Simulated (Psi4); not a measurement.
# C2H8Si (dimethylsilane) at HF/3-21G

Aim: the energy change on altering one bond length of C2H8Si (dimethylsilane) at HF/3-21G, from 2 runs. 

The results are computed with Psi4 1.11.

**What was measured.**

NIST CCCBDB quotes, for the gas: dipole moment 0.75 D.

How close the calculation comes is told below.

**1. Starting point**

C2H8Si has 11 atoms, charge 0, and is taken as a singlet. As SMILES, `C[SiH2]C`. Geometry: relaxed at PBE0-D4/def2-TZVP.

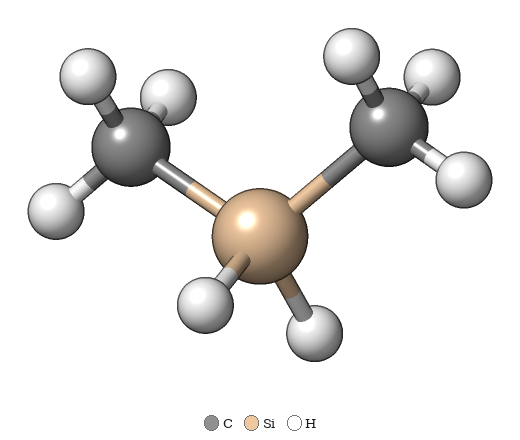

Viewed from a chosen angle; carbon grey, silicon light orange, hydrogen white.

**2. A single-point energy at HF/3-21G**

Input file run.py:

```python
import psi4

psi4.set_memory(1600000000)
psi4.set_num_threads(1)
psi4.core.set_output_file('output.dat', False)

molecule = psi4.geometry("""
0 1
C     -1.98459038     1.82774311    -1.24948691
Si    -0.58430332    -1.23436910    -0.16554001
C      2.54470520    -0.74133956     1.40916877
H     -3.80930992     1.52482001    -2.16581511
H     -0.74020572     2.76769288    -2.60366465
H     -2.27693101     3.10841050     0.34411913
H     -0.26437268    -2.95590960    -2.37368499
H     -2.35289800    -2.49311568     1.63140056
H      3.88943431     0.14210740     0.11413946
H      3.34972853    -2.53601246     2.03599093
H      2.35233108     0.48225811     3.06192324
units au
symmetry c1
no_reorient
no_com
""")

psi4.set_options({
    'reference': 'rhf',
    'puream': True,
    'e_convergence': 1e-09,
    'd_convergence': 1e-08,
    'scf_type': 'pk',
})

E, wfn = psi4.energy("scf/3-21G", molecule=molecule, return_wfn=True)
print(f'total energy {E:.8f} hartree = {E * 27.211386:.5f} eV')
for k, v in sorted(psi4.core.scalar_variables().items()):
    print(f'{k:45s} {v:18.10f}')
```

Command:

```console
$ python run.py
```

output.dat:

```text
[...]
  Running in c1 symmetry.
[...]
  Nuclear repulsion =  114.158504277764436
[...]
  Multiplicity = 1
[...]
  Nalpha       = 17
  Nbeta        = 17
[...]
    Number of basis functions: 47
[...]
   @RHF iter   1:  -367.29428634311125   -7.67455e-01   7.10425e-03 DIIS/ADIIS
[...]
   @RHF iter   9:  -367.36399756682482   -1.81899e-12   5.32003e-09 DIIS
[...]
    Orbital Energies [Eh]
    ---------------------
    Doubly Occupied:
       1A    -68.286922     2A    -11.148272     3A    -11.148220
       4A     -6.094941     5A     -4.191020     6A     -4.190743
       7A     -4.190382     8A     -0.963571     9A     -0.930366
      10A     -0.680411    11A     -0.572956    12A     -0.567677
      13A     -0.546783    14A     -0.545978    15A     -0.447561
      16A     -0.444032    17A     -0.438382
[...]
  @RHF Final Energy:  -367.36399756682482
   => Energetics <=
    Nuclear Repulsion Energy =            114.1585042777644361
    One-Electron Energy =                -732.2685683170874427
    Two-Electron Energy =                 250.7460664724981427
    Total Energy =                       -367.3639975668248780
[...]
 Multipole Moments:
 ------------------------------------------------------------------------------------
     Multipole            Electronic (a.u.)      Nuclear  (a.u.)        Total (a.u.)
 ------------------------------------------------------------------------------------
 L = 1.  Multiply by 2.5417464519 to convert [e a0] to [Debye]
 Dipole X            :          4.7932958           -4.6717810            0.1215148
 Dipole Y            :         10.9728770          -10.7224949            0.2503821
 Dipole Z            :          1.3495311           -1.3150604            0.0344707
 Magnitude           :                                                    0.2804376
[...]
```

The script printed:

```text
total energy -367.36399757 hartree = -9996.48354 eV
CURRENT ENERGY                                   -367.3639975668
CURRENT REFERENCE ENERGY                         -367.3639975668
DD SOLVATION ENERGY                                 0.0000000000
HF KINETIC ENERGY                                 366.9082385732
HF POTENTIAL ENERGY                              -734.2722361401
HF TOTAL ENERGY                                  -367.3639975668
HF VIRIAL RATIO                                     2.0012421607
NUCLEAR REPULSION ENERGY                          114.1585042778
ONE-ELECTRON ENERGY                              -732.2685683171
PCM POLARIZATION ENERGY                             0.0000000000
PE ENERGY                                           0.0000000000
SCF ITERATION ENERGY                             -367.3639975668
SCF ITERATIONS                                      9.0000000000
SCF TOTAL ENERGY                                 -367.3639975668
TWO-ELECTRON ENERGY                               250.7460664725
```

It took 1.1 s on 1 thread of AMD EPYC 9R45 (Zen 5), shared host; peak memory 0.18 GiB.

**3. The distorted shape: energy and gradient at HF/3-21G**

Input file c2h8si.inp:

```
memory 1600 MB

molecule molecule1 {
  0 1
  C     -0.926435     0.425019    -1.335867
  Si    -0.185435    -1.195381    -0.762267
  C      1.470365    -0.934481     0.071033
  H     -1.892035     0.264719    -1.820767
  H     -0.267935     0.922419    -2.052467
  H     -1.204900     1.644900     0.182100
  H     -0.016135    -2.106381    -1.930767
  H     -1.121335    -1.861481     0.188633
  H      2.181965    -0.466981    -0.614267
  H      1.896365    -1.884181     0.402733
  H      1.368565    -0.286981     0.945633
  units angstrom
  symmetry c1
  no_reorient
  no_com
}

set {
  basis         3-21G
  reference     rhf
  puream        true
  e_convergence 1e-09
  d_convergence 1e-08
  scf_type      pk
}

e, wfn = gradient("hf", return_wfn=True)
oeprop(wfn, "MAYER_INDICES", "QUADRUPOLE", "MULLIKEN_CHARGES")
```

Command:

```console
$ psi4 c2h8si.inp c2h8si.out -n 1
```

c2h8si.out (excerpt; [...] marks lines left out):

```text
[...]
  Running in c1 symmetry.
[...]
  Nuclear repulsion =  111.857844306920271
[...]
  Multiplicity = 1
[...]
  Nalpha       = 17
  Nbeta        = 17
[...]
    Number of basis functions: 47
[...]
   @RHF iter   1:  -367.11684797920367   -9.48774e-01   7.57577e-03 DIIS/ADIIS
[...]
   @RHF iter  11:  -367.21912504263304   -7.33280e-12   6.41042e-09 DIIS
[...]
    Orbital Energies [Eh]
    ---------------------
    Doubly Occupied:
       1A    -68.296103     2A    -11.217239     3A    -11.150233
       4A     -6.104385     5A     -4.200474     6A     -4.200035
       7A     -4.199949     8A     -0.959087     9A     -0.918507
      10A     -0.684664    11A     -0.582880    12A     -0.563678
      13A     -0.555166    14A     -0.480308    15A     -0.455340
      16A     -0.446000    17A     -0.369996
[...]
  @RHF Final Energy:  -367.21912504263304
   => Energetics <=
    Nuclear Repulsion Energy =            111.8578443069202706
    One-Electron Energy =                -727.3858523693130564
    Two-Electron Energy =                 248.3088830197597758
    Total Energy =                       -367.2191250426330384
[...]
  -Total Gradient:
     Atom            X                  Y                   Z
    ------   -----------------  -----------------  -----------------
       1        0.015230872117    -0.045198214963    -0.027691980642
       2        0.007153787245     0.011471170623    -0.016089804523
       3       -0.018317427867    -0.001748086409    -0.008229708396
       4       -0.000212425631    -0.012073174954    -0.012821378755
       5        0.005289558078    -0.009775902017    -0.013594336903
       6       -0.013049645769     0.057181044181     0.071775076624
       7        0.000774734105    -0.001140138323     0.003182708512
       8        0.000317928744     0.000623951913     0.001185325135
       9        0.002156840021     0.002024756656    -0.003826591581
      10        0.001056748748    -0.004393045354     0.001419228536
      11       -0.000400969792     0.003027638637     0.004691461993
[...]
```

It took 1.4 s on 1 thread of AMD EPYC 9R45 (Zen 5), shared host; peak memory 0.19 GiB.

**4. Outcome**

Level: HF/3-21G.

| quantity | value |
| --- | --- |
| first shape: total energy | -367.36400 Eh |
| first shape: dipole moment | 0.71 D |
| first shape: HOMO energy | -11.93 eV |
| first shape: LUMO energy | 5.42 eV |
| first shape: HOMO–LUMO gap | 17.35 eV |
| distorted shape: total energy | -367.21913 Eh |
| distorted shape: dipole moment | 0.93 D |
| distorted shape: HOMO energy | -10.07 eV |
| distorted shape: LUMO energy | 2.31 eV |
| distorted shape: HOMO–LUMO gap | 12.38 eV |
| distorted shape: largest force on an atom | 4.766 eV/Å |
| energy change with the C1–H6 bond stretched from 1.093 to 1.967 Å | 3.942 eV |

**Reading.** With the C1–H6 bond stretched from 1.093 to 1.967 Å the energy rises by 3.94 eV (91 kcal/mol). The first shape isn't relaxed at this level, so the change isn't measured from a minimum. A restricted reference can't describe the breaking bond well at this length. The measured dipole moment is 0.75 D (NIST CCCBDB); the computed value is 0.04 D (5 %) too low.
